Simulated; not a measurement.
**Single-point calculation of Al**

System: Al (1 atom in the cell).
Method: DFT PBE+D3(BJ), scalar-relativistic, plane waves, PAW, no spin polarisation.

The structure derives from an entry of the Crystallography Open Database.

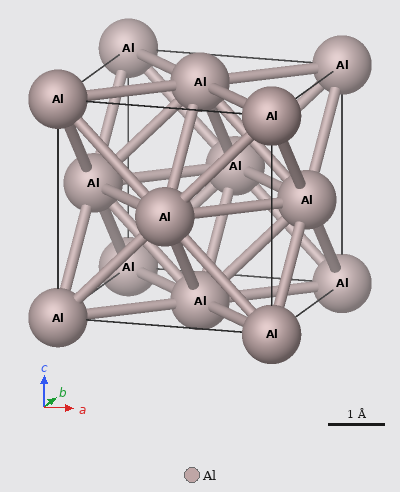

Fig. 1: The input geometry (ball-and-stick view of the cell 4 times as large as that of the calculation, set on its symmetry axes, seen slightly off an axis). An atom can appear more than once, as a periodic image.

The input
```yaml
crystal:
  lattice:
    - [0.0, 2.02398, 2.02398]
    - [2.02398, 0.0, 2.02398]
    - [2.02398, 2.02398, 0.0]
  atoms:
    - { symbol: Al, position: [0.0, 0.0, 0.0] }
basis:
  ecutwfc: 420
kpoints:
  mp_grid: { grid: [8, 8, 8] }
hamiltonian:
  xc: pbe
  dispersion: d3bj
scf:
  occupations: { method: gaussian, width: 0.1 }
output:
  forces: true
  stress: true
  eigenvalues: true
```

Hardware: 4 threads of Intel Xeon (Granite Rapids), 192 GiB of memory available, shared host.

Launch command:
```bash
dft run input.yaml --threads 4 --pin off --max-ram 10240MiB --backend cpu --events-out ev --progress --plain --runs-dir out
```

Output
```
Engine: dft, x86_64-unknown-linux-gnu
Pseudopotentials: kind: paw
Pseudopotential: Al, paw, valence charge 3, recommended cutoff 420 eV (normal), Al.paw
Functional definition: PBE
  parameter kappa = 0.804
  parameter beta = 0.06672455060314922
  exchange = pbe_x(kappa = kappa, mu = beta*pi^2/3)
  correlation = pbe_c(beta = beta)
Crystal: 1 atoms, lattice volume = 16.582 Å³
Basis set: ecut = 420 eV, 331 PW (Γ), exchange–correlation on 40×40×40 points (8 copies of the dense FFT grid, shifted against one another)
Bands: 6, of which v1, the nominal top of the filled ones, is band 2 counted from 1 (1 counted from 0)
Symmetry: 48 space group operations
Space group: Fm-3m (ITA 225), of the structure as read, at distance tolerance 2.6e-5 Å
k-points: 29 of 512
Non-local potential: Al, projectors of the file, l = 0: 2, l = 1: 2, l = 2: 1
PAW form: soft (Blöchl's): semilocal exchange-correlation on the pseudo side does not see the compensation charge
PAW one-centre angular grid: Al, 110 points (default); XC on 64 Gauss nodes
Initial density: superposition of atomic densities (neutral atoms: chi_scale 0, normalization atom), corrected by the library's trained network
Initial wavefunctions: pseudopotential atomic-orbital guess
Functional: x = pbe(κ = 0.804, μ = 0.2195149727645171), c = pbe(β = 0.06672455060314922)
SCF iter   1: F=—  HF=-537.832676 eV  |F-HF|=—  |Δ(HF+E_count)|=         —  Δρ=1.02e-3  dr2=1.50e-4  ethr=1.77e-3  ⟨swp⟩=4.9  Hψ=1478  notcnv=0
preconditioner: auto → none  [insulator: Δε(μ)=0.454 eV  Ē_g=13.166 eV  σ=0.100 eV  W_gap=0.86  n_scr=0 (ndim 8)  ℏωp=15.8 eV  f_vac=0.000  D(μ)=0.62/eV (n_scr^D=0)  ε∞_Penn≈2.4]
SCF iter   2: F=—  HF=-537.832684 eV  |F-HF|=—  |Δ(HF+E_count)|=   7.55e-6  Δρ=4.77e-4  dr2=3.13e-5  ethr=4.98e-6  ⟨swp⟩=1.3  Hψ=415  notcnv=0
SCF iter   3: F=—  HF=-537.832717 eV  |F-HF|=—  |Δ(HF+E_count)|=   3.30e-5  Δρ=2.15e-5  dr2=6.16e-8  ethr=1.04e-6  ⟨swp⟩=1.0  Hψ=160  notcnv=0
iter 4 did not close the SCF: its close was put off for the readings that it lacked (scf_convergence_deferred on its scf_iter line)
SCF iter   4: F=-537.832717 eV  HF=-537.832717 eV  |F-HF|=1.49e-11  |Δ(HF+E_count)|=   1.42e-8  Δρ=6.76e-7  dr2=3.23e-11  ethr=2.05e-9  ⟨swp⟩=1.2  Hψ=166  notcnv=0
iter 5 did not close the SCF: its close was put off for the readings that it lacked (scf_convergence_deferred on its scf_iter line)
SCF iter   5: F=-537.832717 eV  HF=-537.832717 eV  |F-HF|=6.82e-13  |Δ(HF+E_count)|=  7.96e-12  Δρ=7.76e-8  dr2=9.76e-13  ethr=1.08e-12  ⟨swp⟩=2.0  Hψ=205  notcnv=0
SCF iter   6: F=-537.832717 eV  HF=-537.832717 eV  |F-HF|=1.14e-13  |Δ(HF+E_count)|=  4.55e-13  Δρ=2.42e-8  dr2=1.09e-13  ethr=1.00e-12  ⟨swp⟩=2.1  Hψ=601  notcnv=0
SCF 1 converged in 6 iterations: F = -537.832717 eV  dr2 = 1.09e-13
  greatest PAW one-centre occupation: 0.445 electrons in one spin orbital (limit 2), on the Al atom at site 0 (counted from 0), in its partial waves of l = 0
SCF converged after 6 iterations
Free energy (F): -537.832717 eV
Harris-Foulkes:  -537.832717 eV  (|F-HF|=1.14e-13)
Internal energy: -537.829600 eV  (E = F + TS)
E sigma→0 (E₀):  -537.831158 eV
Entropy (-TS):   -0.003117 eV (-3.117 meV/atom)
Fermi energy:    7.950836 eV
--- Per-component energies (eV) ---
  E_band       = 10.466005
  E_kinetic    = 22.714886
  E_local      = 9.805163  (includes V_loc(G=0)·N_el)
  E_nonlocal   = 10.301195
  E_hartree    = 0.108062
  E_xc         = -39.700072
  E_vxc        = -28.916579  (∫ρ·V_xc dr)
  E_paw        = -467.331199  (= ΣΔE_a)
  E_vpaw       = -3.654782  (= ΣTr[D̂ρ^β])
  E_aug_tail   = -0.000002  (compensation charges beyond the density's cutoff)
  E_ewald      = -73.392955
  E_disp       = -0.334676  (pairwise vdW)
  E_smearing   = -0.003117  (= −TS)
  E_closure    = 0.000000  (closes the sum)
  Σ components = -537.832717   (vs F -537.832717, Δ=0.00e0)
--- Forces (eV/Å), atoms counted from 1 ---
  atom   1  Al    -0.00000000    -0.00000000    -0.00000000
  max |Σ_I F_I| component: 1.75e-32 eV/Å
--- Stress (GPa, compression-positive) ---
       -3.683032       0.000000       0.000000
        0.000000      -3.683032      -0.000000
       -0.000000       0.000000      -3.683032
  P = ⅓ Tr σ = -3.6830 GPa (-36.830 kbar)
--- Band table (eV; the first three rows and the last of 29) ---
  k-point 0: bands = ["-3.1990", "20.3892", "20.3892", "20.3892", "21.9449", "21.9449"]
  k-point 1: bands = ["-2.7763", "16.1603", "19.4824", "19.4824", "22.5461", "23.4376"]
  k-point 2: bands = ["-1.5159", "11.3155", "18.7322", "18.7322", "22.1826", "22.5312"]
  k-point 28: bands = ["7.0552", "7.0552", "8.0661", "8.9755", "23.5994", "23.5994"]
```

Summary

```json
{"quantity": "outcome", "value": "converged"}
{"quantity": "space group (tolerance 0.01 Å)", "value": "Fm-3m (225)"}
{"quantity": "electrons treated", "value": "3"}
{"quantity": "free energy", "value": "−537.8327 eV"}
{"quantity": "Fermi energy", "value": "7.951 eV"}
{"quantity": "gap on the k-point mesh", "value": "none (metallic)"}
{"quantity": "pressure", "value": "−3.68 GPa"}
{"quantity": "largest force (length of the vector)", "value": "under 0.001 eV/Å"}
{"quantity": "peak memory", "value": "0.29 GiB"}
```
